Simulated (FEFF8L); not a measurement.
# EXAFS of CoPS₃ at the Co K edge

CoPS₃ (space group C2/m, No. 12), with a = 5.770 Å, b = 9.993 Å, c = 6.860 Å and β = 106.3°. The EXAFS of the Co atoms was computed with FEFF from the structure: scattering paths within 5 Å, amplitude factor 1. Left: the oscillations, weighted by k². Right: the size of their Fourier transform over k from 3 to 14.5 1/Å. Ticks at the foot mark the neighbours' distances.

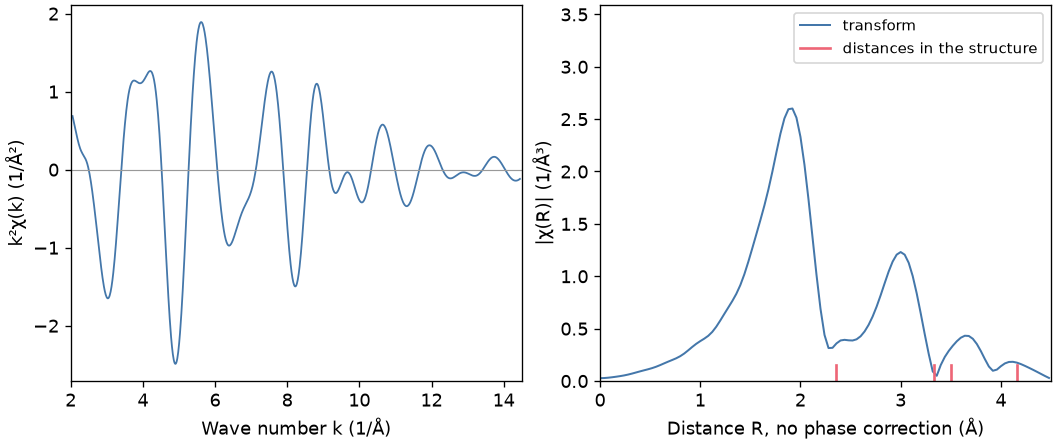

The transform's highest peak stands at 1.90 Å, 0.45 Å short of the nearest shell (six S at 2.35 Å): without a phase correction peaks appear at too small a distance. Farther out follow three Co at 3.33 Å, six P at 3.50 Å and six S at 4.16 Å. The damping is that of 300 K in a Debye model with an assumed Debye temperature of 450 K. One Debye temperature serves for all pairs, so stiff bonds are damped too much and soft ones too little. The cell comes from a calculation, not from diffraction.

Cost of the run (FEFF8L, EXAFS paths, CoPS3, core hole full): 0.54 s of wall time on 1 thread of Arm Neoverse V2, shared host.
